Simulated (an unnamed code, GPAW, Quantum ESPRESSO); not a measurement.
# The (100) face of CsCl-type TiAl (slab Ti2Al3): surface electronic structure, part 3 of 7

How far below the vacuum do the levels of the (100) face of CsCl-type TiAl (slab Ti2Al3) lie, and where along the normal do they sit?

unnamed code, Quantum ESPRESSO 7.5 and GPAW 26.7.0; DFT, LDA, plane-wave PAW, default files, scalar-relativistic (the session's first sound run).

So far, work function, upper face (eV): step 3 (relaxation) 3.52.

## (4) Layer-resolved bands, DOS and potential (continued)

Regions along c: top from 11.3 to 17.1 Å, middle from 9.0 to 11.3 Å.

States with weight above 0.08 nearest the zero at M of the zone, within the window kept, -7.8 to 2.8 eV (levels that the program groups as degenerate share a row):

| E (eV) | weight, total | weight, top | weight, middle |
| --- | --- | --- | --- |
| -5.11 | 1.00 | 0.33 | 0.35 |
| -4.17 | 1.00 | 0.42 | 0.16 |
| -2.81 | 2.00 | 0.31 | 1.37 |
| -1.73 | 2.00 | 0.94 | 0.11 |
| -1.50 | 2.00 | 0.86 | 0.27 |
| -0.69 | 1.00 | 0.24 | 0.53 |
| 0.39 | 1.00 | 0.39 | 0.23 |
| 1.22 | 1.00 | 0.47 | 0.07 |
| 1.33 | 1.00 | 0.43 | 0.13 |
| 1.82 | 2.00 | 0.59 | 0.82 |

States with weight above 0.08 nearest the zero at Γ of the zone, within the window kept, -7.8 to 2.8 eV (levels that the program groups as degenerate share a row):

| E (eV) | weight, total | weight, top | weight, middle |
| --- | --- | --- | --- |
| -3.58 | 1.00 | 0.40 | 0.20 |
| -1.98 | 1.00 | 0.36 | 0.28 |
| -1.35 | 1.00 | 0.39 | 0.22 |
| -0.83 | 1.00 | 0.44 | 0.12 |
| 0.38 | 2.00 | 0.61 | 0.78 |
| 1.07 | 1.00 | 0.43 | 0.12 |
| 1.30 | 2.00 | 0.78 | 0.43 |
| 1.37 | 1.00 | 0.45 | 0.09 |
| 1.78 | 1.00 | 0.44 | 0.11 |
| 1.92 | 1.00 | 0.45 | 0.09 |

States with weight above 0.08 nearest the zero at X of the zone, within the window kept, -7.8 to 2.8 eV (levels that the program groups as degenerate share a row):

| E (eV) | weight, total | weight, top | weight, middle |
| --- | --- | --- | --- |
| -1.67 | 1.00 | 0.34 | 0.31 |
| -1.10 | 1.00 | 0.30 | 0.40 |
| -0.40 | 1.00 | 0.37 | 0.26 |
| -0.36 | 1.00 | 0.42 | 0.16 |
| 0.03 | 1.00 | 0.41 | 0.19 |
| 0.37 | 1.00 | 0.44 | 0.12 |
| 0.77 | 1.00 | 0.46 | 0.08 |
| 0.90 | 1.00 | 0.33 | 0.34 |
| 1.13 | 1.00 | 0.44 | 0.12 |
| 1.69 | 1.00 | 0.38 | 0.23 |

The largest force component on a free atom is 0.003 eV/Å, so the atoms are at rest for these settings too. At the Fermi level the DOS is 5.73 states/eV a cell, and on the broadened curves Ti 3d holds 79 % of the total there.

## (5) The same cell in Quantum ESPRESSO

This step: DFT, LDA, plane waves, ultrasoft GBRV pseudopotentials, scalar-relativistic (Quantum ESPRESSO 7.5).

The main run's cell is run in Quantum ESPRESSO, with other potentials, to see which digits hang on the program.

The input, scf.in:

```
&control
  calculation = 'scf'
  prefix = 'pes'
  outdir = './tmp'
  pseudo_dir = './pp'
  tprnfor = .true.
/
&system
  ibrav = 0
  nat = 5
  ntyp = 2
  ecutwfc = 40.0
  ecutrho = 200.0
  occupations = 'smearing'
  nbnd = 25
  smearing = 'fd'
  degauss = 0.00367
/
&electrons
  conv_thr = 5e-09
  mixing_beta = 0.3
  electron_maxstep = 120
  mixing_mode = 'local-TF'
/
ATOMIC_SPECIES
Al 26.9815 al_lda_v1.uspp.F.UPF
Ti 47.8670 ti_lda_v1.4.uspp.F.UPF
CELL_PARAMETERS angstrom
 3.179064000 0.000000000 0.000000000
 0.000000000 3.179064000 0.000000000
 0.000000000 0.000000000 20.358128000
ATOMIC_POSITIONS crystal
Al 0.500000000 0.500000000 0.643861720
Ti 1.000000000 1.000000000 0.574774570
Al 0.500000000 0.500000000 0.500000000
Ti 1.000000000 1.000000000 0.425225430
Al 0.500000000 0.500000000 0.356138280
K_POINTS automatic
12 12 1 0 0 0
```

Command:

```
$ OMP_NUM_THREADS=1 mpirun -n 8 pw.x -nk 8 -in scf.in > scf.out
```

Numbers of over 12 decimals in the logs are rounded to 6 here.

Output:

```text
Program PWSCF v.7.5 starts

     This program is part of the open-source Quantum ESPRESSO suite
     for quantum simulation of materials; please cite
         "P. Giannozzi et al., J. Phys.:Condens. Matter 21 395502 (2009);
         "P. Giannozzi et al., J. Phys.:Condens. Matter 29 465901 (2017);
         "P. Giannozzi et al., J. Chem. Phys. 152 154105 (2020);
          URL
     in publications or presentations arising from this work. More details at

     Parallel version (MPI & OpenMP), running on       8 processor cores
     Number of MPI processes:                 8
     Threads/MPI process:                     1

     MPI processes distributed on     1 nodes
     11657 MiB available memory on the printing compute node when the environment starts

     Current dimensions of program PWSCF are:
     Max number of different atomic species (ntypx) = 10
     Max number of k-points (npk) =  40000
     Max angular momentum in pseudopotentials (lmaxx) =  4
     Message from routine setup:
     using ibrav=0 with symmetry is DISCOURAGED, use correct ibrav instead

     K-points division:     npool     =       8
     Subspace diagonalization in iterative solution of the eigenvalue problem:
     a serial algorithm will be used

     G-vector sticks info
     --------------------
     sticks:   dense  smooth     PW     G-vecs:    dense   smooth      PW
     Sum         577     465    145                66357    47347    8311

     Using Slab Decomposition

     bravais-lattice index     =            0
     lattice parameter (alat)  =       6.0076  a.u.
     unit-cell volume          =    1388.4588 (a.u.)^3
     number of atoms/cell      =            5
     number of atomic types    =            2
     number of electrons       =        33.00
     number of Kohn-Sham states=           25
     kinetic-energy cutoff     =      40.0000  Ry
     charge density cutoff     =     200.0000  Ry
     scf convergence threshold =      5.0E-09
     mixing beta               =       0.3000
     number of iterations used =            8  local-TF  mixing
     Exchange-correlation=  SLA  PZ   NOGX NOGC
                           (   1   1   0   0   0   0   0)

     celldm(1)=   6.007560  celldm(2)=   0.000000  celldm(3)=   0.000000
     celldm(4)=   0.000000  celldm(5)=   0.000000  celldm(6)=   0.000000

     crystal axes: (cart. coord. in units of alat)
               a(1) = (   1.000000   0.000000   0.000000 )
               a(2) = (   0.000000   1.000000   0.000000 )
               a(3) = (   0.000000   0.000000   6.403812 )

     reciprocal axes: (cart. coord. in units 2 pi/alat)
               b(1) = (  1.000000  0.000000  0.000000 )
               b(2) = (  0.000000  1.000000  0.000000 )
               b(3) = (  0.000000  0.000000  0.156157 )

     PseudoPot. # 1 for Al read from file:
     ./pp/al_lda_v1.uspp.F.UPF
     Pseudo is Ultrasoft + core correction, Zval =  3.0
     Generated by new atomic code, or converted to UPF format
     Using radial grid of  893 points,  3 beta functions with:
                l(1) =   0
                l(2) =   1
                l(3) =   2
     Q(r) pseudized with  8 coefficients,  rinner =    0.900   0.900   0.900
                                                       0.900   0.900

     PseudoPot. # 2 for Ti read from file:
     ./pp/ti_lda_v1.4.uspp.F.UPF
     Pseudo is Ultrasoft + core correction, Zval = 12.0
     Generated by new atomic code, or converted to UPF format
     Using radial grid of  851 points,  6 beta functions with:
                l(1) =   0
                l(2) =   0
                l(3) =   1
                l(4) =   1
                l(5) =   2
                l(6) =   2
     Q(r) pseudized with  6 coefficients,  rinner =    1.000   1.000   1.000
                                                       1.000   1.000

     atomic species   valence    mass     pseudopotential
     Al                3.00    26.98150     Al( 1.00)
     Ti               12.00    47.86700     Ti( 1.00)

     16 Sym. Ops., with inversion, found

   Cartesian axes

     site n.     atom                  positions (alat units)
         1        Al     tau(   1) = (   0.5000000   0.5000000   4.1231694  )
         2        Ti     tau(   2) = (   1.0000000   1.0000000   3.6807483  )
         3        Al     tau(   3) = (   0.5000000   0.5000000   3.2019060  )
         4        Ti     tau(   4) = (   1.0000000   1.0000000   2.7230637  )
         5        Al     tau(   5) = (   0.5000000   0.5000000   2.2806426  )

     number of k points=    28  Fermi-Dirac smearing, width (Ry)=  0.0037
                       cart. coord. in units 2pi/alat
        k(    1) = (   0.0000000   0.0000000   0.0000000), wk =   0.0138889
        k(    2) = (   0.0000000   0.0833333   0.0000000), wk =   0.0555556
        k(    3) = (   0.0000000   0.1666667   0.0000000), wk =   0.0555556
        k(    4) = (   0.0000000   0.2500000   0.0000000), wk =   0.0555556
        k(    5) = (   0.0000000   0.3333333   0.0000000), wk =   0.0555556
        k(    6) = (   0.0000000   0.4166667   0.0000000), wk =   0.0555556
        k(    7) = (   0.0000000  -0.5000000   0.0000000), wk =   0.0277778
        k(    8) = (   0.0833333   0.0833333   0.0000000), wk =   0.0555556
        k(    9) = (   0.0833333   0.1666667   0.0000000), wk =   0.1111111
        k(   10) = (   0.0833333   0.2500000   0.0000000), wk =   0.1111111
        k(   11) = (   0.0833333   0.3333333   0.0000000), wk =   0.1111111
        k(   12) = (   0.0833333   0.4166667   0.0000000), wk =   0.1111111
        k(   13) = (   0.0833333  -0.5000000   0.0000000), wk =   0.0555556
        k(   14) = (   0.1666667   0.1666667   0.0000000), wk =   0.0555556
        k(   15) = (   0.1666667   0.2500000   0.0000000), wk =   0.1111111
        k(   16) = (   0.1666667   0.3333333   0.0000000), wk =   0.1111111
[...]
k(   21) = (   0.2500000   0.4166667   0.0000000), wk =   0.1111111
        k(   22) = (   0.2500000  -0.5000000   0.0000000), wk =   0.0555556
        k(   23) = (   0.3333333   0.3333333   0.0000000), wk =   0.0555556
        k(   24) = (   0.3333333   0.4166667   0.0000000), wk =   0.1111111
        k(   25) = (   0.3333333  -0.5000000   0.0000000), wk =   0.0555556
        k(   26) = (   0.4166667   0.4166667   0.0000000), wk =   0.0555556
        k(   27) = (   0.4166667  -0.5000000   0.0000000), wk =   0.0555556
        k(   28) = (  -0.5000000  -0.5000000   0.0000000), wk =   0.0138889

     Dense  grid:    66357 G-vectors     FFT dimensions: (  27,  27, 180)

[...]
negative rho (up, down):  2.858E-03 0.000E+00

     total energy              =    -258.39639879 Ry
     estimated scf accuracy    <       0.00000397 Ry

     iteration # 18     ecut=    40.00 Ry     beta= 0.30
     Davidson diagonalization with overlap
     ethr =  2.12E-09,  avg # of iterations =  3.5

     negative rho (up, down):  2.859E-03 0.000E+00

     total energy              =    -258.39639854 Ry
     estimated scf accuracy    <       0.00000096 Ry

     iteration # 19     ecut=    40.00 Ry     beta= 0.30
     Davidson diagonalization with overlap
     ethr =  2.12E-09,  avg # of iterations =  4.0

     negative rho (up, down):  2.863E-03 0.000E+00

     total energy              =    -258.39639878 Ry
     estimated scf accuracy    <       0.00000007 Ry

     iteration # 20     ecut=    40.00 Ry     beta= 0.30
     Davidson diagonalization with overlap
     ethr =  2.11E-10,  avg # of iterations =  2.0

     negative rho (up, down):  2.866E-03 0.000E+00

     total energy              =    -258.39639878 Ry
     estimated scf accuracy    <          7.3E-09 Ry

     iteration # 21     ecut=    40.00 Ry     beta= 0.30
     Davidson diagonalization with overlap
     ethr =  2.21E-11,  avg # of iterations =  4.1

     negative rho (up, down):  2.867E-03 0.000E+00

     total energy              =    -258.39639878 Ry
     estimated scf accuracy    <       0.00000001 Ry

     iteration # 22     ecut=    40.00 Ry     beta= 0.30
     Davidson diagonalization with overlap
     ethr =  2.21E-11,  avg # of iterations =  3.2

     negative rho (up, down):  2.864E-03 0.000E+00

     End of self-consistent calculation

          k = 0.0000 0.0000 0.0000 (  5901 PWs)   bands (ev):

   -54.1812 -54.1679 -30.8827 -30.7499 -30.6983 -30.6983 -30.6854 -30.6854
    -7.0403  -5.7115  -3.8777  -1.6345  -0.0189   0.6191   1.1299   2.3331
     2.3331   3.0320   3.2602   3.2602   3.3309   3.7447   3.8808   4.9810
     5.4191

          k = 0.0000 0.0833 0.0000 (  5900 PWs)   bands (ev):

   -54.1802 -54.1668 -30.8811 -30.7487 -30.7107 -30.6974 -30.6971 -30.6843
    -6.9299  -5.6072  -3.8143  -1.5377   0.0407   0.5874   1.1294   2.1332
     2.3631   3.0250   3.1546   3.2692   3.4627   3.5503   3.7531   5.0776
     5.4809

          k = 0.0000 0.1667 0.0000 (  5908 PWs)   bands (ev):

   -54.1772 -54.1640 -30.8766 -30.7454 -30.7446 -30.7299 -30.6940 -30.6812
    -6.6037  -5.3001  -3.6303  -1.2535   0.1831   0.4226   1.0535   1.7476
     2.4448   2.6701   3.1310   3.2262   3.3384   3.5177   3.5819   5.2146
     5.4240

          k = 0.0000 0.2500 0.0000 (  5898 PWs)   bands (ev):

   -54.1732 -54.1600 -30.8705 -30.7907 -30.7747 -30.7404 -30.6897 -30.6771
    -6.0768  -4.8070  -3.3466  -0.8020  -0.2114   0.5210   0.6969   1.3634
     2.3715   2.5218   2.7337   2.9371   3.3775   3.5010   3.6121   4.7859
     5.2473

          k = 0.0000 0.3333 0.0000 (  5910 PWs)   bands (ev):

   -54.1691 -54.1560 -30.8644 -30.8364 -30.8187 -30.7358 -30.6855 -30.6729
    -5.3762  -4.1605  -3.0083  -1.0982  -0.2607   0.0224   0.6830   1.1210
     2.1446   2.2874   2.6208   2.7384   3.2106   3.4636   3.5691   4.7814
     4.9334

          k = 0.0000 0.4167 0.0000 (  5910 PWs)   bands (ev):

   -54.1662 -54.1532 -30.8697 -30.8598 -30.8507 -30.7324 -30.6823 -30.6699
[...]
4.9053

          k = 0.0000-0.5000 0.0000 (  5900 PWs)   bands (ev):

[...]
4.9718

          k = 0.0833 0.0833 0.0000 (  5901 PWs)   bands (ev):

[...]
5.5528

          k = 0.0833 0.1667 0.0000 (  5919 PWs)   bands (ev):

[...]
5.5647

          k = 0.0833 0.2500 0.0000 (  5897 PWs)   bands (ev):

[...]
5.4063

          k = 0.0833 0.3333 0.0000 (  5913 PWs)   bands (ev):

[...]
5.0227

          k = 0.0833 0.4167 0.0000 (  5924 PWs)   bands (ev):

[...]
4.9355

          k = 0.0833-0.5000 0.0000 (  5906 PWs)   bands (ev):

[...]
4.9781

          k = 0.1667 0.1667 0.0000 (  5923 PWs)   bands (ev):

[...]
5.7338

          k = 0.1667 0.2500 0.0000 (  5924 PWs)   bands (ev):

[...]
5.7648

          k = 0.1667 0.3333 0.0000 (  5909 PWs)   bands (ev):

[...]
5.2375

          k = 0.1667 0.4167 0.0000 (  5922 PWs)   bands (ev):

[...]
k = 0.1667-0.5000 0.0000 (  5956 PWs)   bands (ev):

[...]
k = 0.2500 0.2500 0.0000 (  5943 PWs)   bands (ev):

[...]
k = 0.2500 0.3333 0.0000 (  5950 PWs)   bands (ev):

[...]
k = 0.2500 0.4167 0.0000 (  5962 PWs)   bands (ev):

[...]
5.1382

          k = 0.2500-0.5000 0.0000 (  5968 PWs)   bands (ev):

[...]
4.9879

          k = 0.3333 0.3333 0.0000 (  5972 PWs)   bands (ev):

[...]
5.5306

          k = 0.3333 0.4167 0.0000 (  5980 PWs)   bands (ev):

[...]
5.2120

          k = 0.3333-0.5000 0.0000 (  5980 PWs)   bands (ev):

[...]
5.0001

          k = 0.4167 0.4167 0.0000 (  5972 PWs)   bands (ev):

[...]
-3.3642  -2.3646  -1.2151  -0.7467  -0.2672  -0.0621   0.3230   0.4898
     1.7631   2.8442   3.0866   3.2784   3.4718   3.4800   4.6060   4.7989
     5.1078

          k = 0.4167-0.5000 0.0000 (  5976 PWs)   bands (ev):

   -54.1505 -54.1378 -30.8565 -30.8432 -30.8390 -30.8377 -30.8261 -30.7149
    -3.2441  -2.2800  -1.0085  -0.9215   0.0635   0.1171   0.1766   0.4118
     1.6036   2.6314   3.1998   3.2546   3.5090   3.7439   4.7434   4.9598
     5.0550

          k =-0.5000-0.5000 0.0000 (  5968 PWs)   bands (ev):

   -54.1495 -54.1368 -30.8547 -30.8547 -30.8373 -30.8373 -30.8363 -30.7138
    -3.1736  -2.2373  -0.8775  -0.8775   0.2170   0.2170   0.4464   0.4464
     1.2840   2.3120   3.1494   3.3020   3.7962   3.7962   4.8230   4.8694
     5.5586

     the Fermi energy is     1.9595 ev

!    total energy              =    -258.39639879 Ry
     estimated scf accuracy    <          2.0E-10 Ry
     smearing contrib. (-TS)   =      -0.00368624 Ry
     internal energy E=F+TS    =    -258.39271255 Ry

     The total energy is F=E-TS. E is the sum of the following terms:
     one-electron contribution =   -1241.32075907 Ry
     hartree contribution      =     621.29309038 Ry
     xc contribution           =     -48.44676898 Ry
     ewald contribution        =     410.08172513 Ry

     convergence has been achieved in  22 iterations

     negative rho (up, down):  2.864E-03 0.000E+00

     Forces acting on atoms (cartesian axes, Ry/au):

     atom    1 type  1   force =     0.00000000    0.00000000    0.00009023
     atom    2 type  2   force =     0.00000000    0.00000000   -0.00026356
     atom    3 type  1   force =     0.00000000    0.00000000    0.00000000
     atom    4 type  2   force =     0.00000000    0.00000000    0.00026356
     atom    5 type  1   force =     0.00000000    0.00000000   -0.00009023

     Total force =     0.000394     Total SCF correction =     0.000007

     XML data file, charge density, pseudopotentials, collected wavefunctions

     Called by init_run:

     Called by electrons:

     Called by c_bands:

     Called by *egterg:

     Called by h_psi:

     General routines

     Parallel routines

=------------------------------------------------------------------------------=
   JOB DONE.
=------------------------------------------------------------------------------=
```

Numbers from this step:

* free energy: -3515.6621 eV
* Fermi energy: 1.960 eV

## (6) Quantum ESPRESSO: planar potential

pp.x writes the bare plus Hartree potential and average.x takes its planar mean, whose flat part in the vacuum is the vacuum level.

The input, pp.in:

```
&inputpp
  prefix = 'pes'
  outdir = './tmp'
  filplot = 'v.dat'
  plot_num = 11
/
```

The input, average.in:

```
1
v.dat
1.0
400
3
3.779
```

Command:

```
$ OMP_NUM_THREADS=1 pp.x -in pp.in > pp.out
$ OMP_NUM_THREADS=1 average.x < average.in > average.out
```

Output:

```text
[banner, memory and clock lines left out]
Program POST-PROC v.7.5 starts

          URL

     ./tmp/pes.save/

     IMPORTANT: XC functional enforced from input :
     Exchange-correlation= PZ
                           (   1   1   0   0   0   0   0)
     Any further DFT definition will be discarded
     Please, verify this is what you really want

     G-vector sticks info

     Check: negative core charge=   -0.000001

     negative rho (up, down):  2.864E-03 0.000E+00

     Calling punch_plot, plot_num =  11
     Writing data to file  v.dat
     Message from routine chdens:
     namelist plot not found or invalid, exiting
```

Hardware: 1 MPI rank.

This step gave:

```
work function, upper face : 3.541 eV
work function, lower face : 3.541 eV
```

The planar mean, electrostatic potential oscillates, so the rows of the table below give means over windows of 1.58 Å about each position, cut where the curve ends. Its maxima inside the range that stand out by 2 % of the span (Å: eV): 7.9: -6.74, 9.5: -5.40, 10.9: -5.40, 12.5: -6.74. Its minima: 7.3: -9.37, 8.7: -14.0, 10.2: -9.17, 11.7: -14.0, 13.1: -9.37.

From the Fermi level. The planar mean, electrostatic potential by z; means over each step:

| z (Å) | planar mean, electrostatic potential (eV) |
| --- | --- |
| 0.79 | 3.54 |
| 2.37 | 3.54 |
| 3.95 | 3.52 |
| 5.53 | 2.69 |
| 7.11 | -6.19 |
| 8.69 | -10.1 |
| 10.27 | -7.19 |
| 11.85 | -10.2 |
| 13.43 | -5.29 |
| 15.01 | 2.99 |
| 16.59 | 3.53 |
| 18.17 | 3.54 |
| 19.75 | 3.54 |

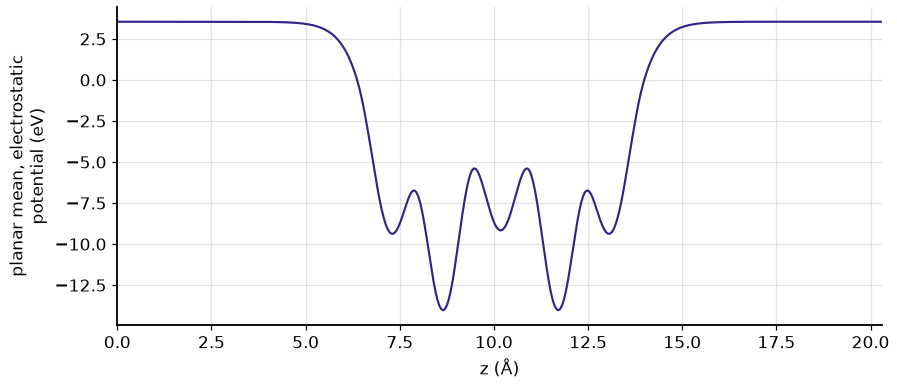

Planar mean, electrostatic potential against z.

(Continued in part 4 of 7.)

[Logs are printed without paths, hosts, clocks, repeated set-up lines and the standing remarks that a program may print on its own settings, such as how far it seeks lower states.]

[Hosts, paths, dates, database ids (printed as entryN), source tags and the programs' standing remarks are cut or masked in the printed files.]

[Maps of the electrostatic potential energy from the unnamed code leave out the sawtooth potential of an applied field or a dipole correction, so their vacuum need not be flat; work functions include it.]
